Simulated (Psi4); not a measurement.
# C3H3N (SMILES C=CC#N) at HF/3-21G

Aim: the vertical ionisation energy of C3H3N at HF/3-21G, from 2 runs. 

Program for the calculation: Psi4 1.11.

**The experiment to reproduce.**

From NIST CCCBDB, for the gas: dipole moment 3.87 D.

The results are compared with them further down.

## 1. The structure to begin with

C3H3N has 7 atoms, charge 0, and is taken as a singlet. SMILES: `C=CC#N`. The coordinates come from a PBE0-D4/def2-TZVP relaxation.

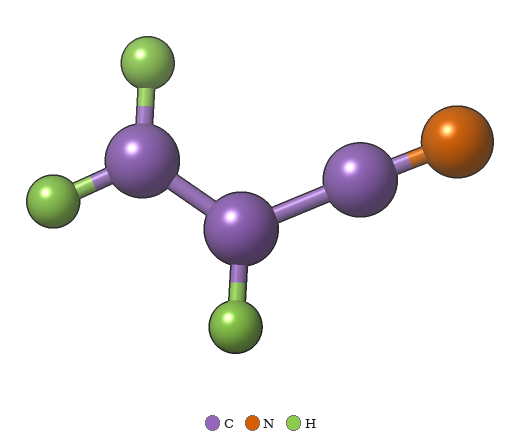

Viewed from a chosen angle; carbon purple, nitrogen orange, hydrogen green.

## 2. A single-point energy at HF/3-21G

job.json reads:

```json
{
 "schema_name": "qcschema_input",
 "schema_version": 1,
 "molecule": {
  "schema_name": "qcschema_molecule",
  "schema_version": 2,
  "symbols": ["C", "C", "C", "N", "H", "H", "H"],
  "geometry": [-1.02203948, 1.56762231, -0.66246239, 0.70218443, 0.19883698, 0.54690564, 0.7810616, -2.48665281, 0.41352877, 0.87894942, -4.65959219, 0.33142017, -2.46539339, 0.69294367, -1.82037318, -1.02139697, 3.60826196, -0.51496927, 2.14663439, 1.07856119, 1.70595026],
  "molecular_charge": 0,
  "molecular_multiplicity": 1,
  "fix_symmetry": "c1"
 },
 "driver": "energy",
 "model": {
  "method": "hf",
  "basis": "3-21G"
 },
 "keywords": {
  "puream": true,
  "e_convergence": 1e-09,
  "d_convergence": 1e-08,
  "scf_type": "pk",
  "scf_properties": ["LOWDIN_CHARGES", "QUADRUPOLE", "DIPOLE"]
 }
}
```

Command:

```sh
$ psi4 --qcschema job.json -n 1 --memory 2200MB
```

stdout:

```text
[...]
  Running in c1 symmetry.
[...]
  Nuclear repulsion =   90.529370688285738
[...]
  Multiplicity = 1
[...]
  Nalpha       = 14
  Nbeta        = 14
[...]
    Number of basis functions: 42
[...]
   @RHF iter   1:  -168.74658509199645   -9.99945e-01   8.49949e-03 DIIS/ADIIS
[...]
   @RHF iter  13:  -168.81959032235679   -5.11591e-13   3.31487e-09 DIIS
[...]
    Orbital Energies [Eh]
    ---------------------
    Doubly Occupied:
       1A    -15.509180     2A    -11.234840     3A    -11.225972
       4A    -11.222623     5A     -1.247963     6A     -1.101088
       7A     -0.880519     8A     -0.726811     9A     -0.660669
      10A     -0.577228    11A     -0.544402    12A     -0.523828
      13A     -0.470643    14A     -0.393875
[...]
  @RHF Final Energy:  -168.81959032235679
   => Energetics <=
    Nuclear Repulsion Energy =             90.5293706882857379
    One-Electron Energy =                -406.0586389126162885
    Two-Electron Energy =                 146.7096779019737767
    Total Energy =                       -168.8195903223567882
[...]
 Multipole Moments:
 ------------------------------------------------------------------------------------
     Multipole            Electronic (a.u.)      Nuclear  (a.u.)        Total (a.u.)
 ------------------------------------------------------------------------------------
 L = 1.  Multiply by 2.5417464519 to convert [e a0] to [Debye]
 Dipole X            :          0.9145075           -1.1285732           -0.2140658
 Dipole Y            :         -3.0140895            4.5956901            1.5816006
 Dipole Z            :          0.4767742           -0.5253293           -0.0485552
 Magnitude           :                                                    1.5967599
 L = 2.  Multiply by 1.3450342976 to convert [e a0^2] to [Debye ang]
 Quadrupole XX       :        -44.6938161           28.0170503          -16.6767658
 Quadrupole XY       :         44.0662053          -43.8182675            0.2479379
[...]
```

The result, in JSON:

```text
{
 "driver": "energy",
 "model": {
  "method": "hf",
  "basis": "3-21G"
 },
 "success": true,
 "return_result": -168.8195903223568,
 "properties": {
  "calcinfo_nbasis": 42,
  "calcinfo_nmo": 42,
  "calcinfo_nalpha": 14,
  "calcinfo_nbeta": 14,
  "calcinfo_natom": 7,
  "nuclear_repulsion_energy": 90.52937068828574,
  "return_energy": -168.8195903223568,
  "scf_one_electron_energy": -406.0586389126163,
  "scf_two_electron_energy": 146.70967790197378,
  "scf_dipole_moment": [-0.21406577473791977, 1.5816006115335601, -0.04855517795422404],
  "scf_total_energy": -168.8195903223568,
  "scf_iterations": 13
 }
}
```

Run time: 1.5 s. Hardware: 1 thread of AMD EPYC 9R45 (Zen 5), shared host; peak memory 0.18 GiB.

## 3. The doublet cation: energy and forces at UHF/3-21G

calc.dat reads:

```
memory 2.2 GB

molecule mol {
  1 2
  C
  C 1 1.329182
  C 2 1.423464 1 122.7037
  N 3 1.151856 1 153.54889 2 -179.99874
  H 1 1.083081 2 121.57348 3 -0.00474
  H 1 1.082677 5 117.85583 2 -179.99975
  H 2 1.084973 1 121.46456 6 -0.00185
  symmetry c1
}

set basis 3-21G
set reference uhf
set puream true
set e_convergence 1e-09
set d_convergence 1e-08
set scf_type pk
set maxiter 100

E, wfn = gradient('hf', return_wfn=True)
```

Command:

```sh
$ psi4 calc.dat calc.out -n 1
```

calc.out, cut to the lines that bear on the results:

```text
[...]
  Running in c1 symmetry.
[...]
  Nuclear repulsion =   90.529370915155468
[...]
  Multiplicity = 2
[...]
  Nalpha       = 14
  Nbeta        = 13
[...]
    Number of basis functions: 42
[...]
   @UHF iter   1:  -168.37327051633278   -6.26631e-01   8.49805e-03 DIIS/ADIIS
[...]
   @UHF iter  21:  -168.46616339308562   -1.53477e-12   7.51760e-09 DIIS
[...]
   @S^2 Observed:                9.230611176E-01
[...]
  @UHF Final Energy:  -168.46616339308562
   => Energetics <=
    Nuclear Repulsion Energy =             90.5293709151554680
    One-Electron Energy =                -398.1739823177291555
    Two-Electron Energy =                 139.1784480094880507
    Total Energy =                       -168.4661633930856226
  UHF NO Occupations:
  HONO-2 :   12  A 1.9748891
  HONO-1 :   13  A 1.9392298
  HONO-0 :   14  A 1.0000000
  LUNO+0 :   15  A 0.0607702
  LUNO+1 :   16  A 0.0251109
[...]
 Multipole Moments:
 ------------------------------------------------------------------------------------
     Multipole            Electronic (a.u.)      Nuclear  (a.u.)        Total (a.u.)
 ------------------------------------------------------------------------------------
 L = 1.  Multiply by 2.5417464519 to convert [e a0] to [Debye]
 Dipole X            :          0.0000304           -0.0000577           -0.0000273
 Dipole Y            :         -1.3953314            3.1929174            1.7975860
 Dipole Z            :          1.7542005           -3.5320384           -1.7778379
 Magnitude           :                                                    2.5282451
[...]
  -Total Gradient:
     Atom            X                  Y                   Z
    ------   -----------------  -----------------  -----------------
       1       -0.000001172815     0.003852139506     0.081442926243
       2        0.000005987639     0.024616684448    -0.103996327283
       3       -0.000003309132    -0.065387878701     0.044480281561
       4        0.000000602917     0.031542198883    -0.020401494047
       5        0.000000830146    -0.005812945584    -0.001785945067
       6       -0.000001255263     0.005675944117    -0.002492958298
       7       -0.000001683492     0.005513857329     0.002753516890
[...]
```

Run time: 1.7 s. Hardware: 1 thread of AMD EPYC 9R45 (Zen 5), shared host; peak memory 0.18 GiB.

## 4. What came out

At HF/3-21G:

| quantity | value |
| --- | --- |
| singlet C3H3N: total energy | -168.81959 Eh |
| singlet C3H3N: dipole moment | 4.06 D |
| singlet C3H3N: HOMO energy | -10.72 eV |
| singlet C3H3N: LUMO energy | 2.75 eV |
| singlet C3H3N: HOMO–LUMO gap | 13.47 eV |
| doublet cation: total energy | -168.46616 Eh |
| doublet cation: HOMO energy (highest over α and β) | -19.55 eV |
| doublet cation: LUMO energy (lowest over α and β) | -8.62 eV |
| doublet cation: ⟨S²⟩ | 0.923 |
| doublet cation: largest force on an atom | 5.495 eV/Å |
| vertical ionisation energy (to the doublet cation) | 9.617 eV |

In words: Removing an electron at fixed nuclei costs 9.62 eV (928 kJ/mol). The negative HOMO energy of the first species, 10.72 eV, lies 1.10 eV above that difference. At HF/3-21G: Experiment gives 3.87 D for the dipole moment (NIST CCCBDB), so the computed value is 0.19 D (5 %) too high. ⟨S²⟩ (doublet cation) is 0.92 where a pure doublet has 0.75: the reference is spin-contaminated.
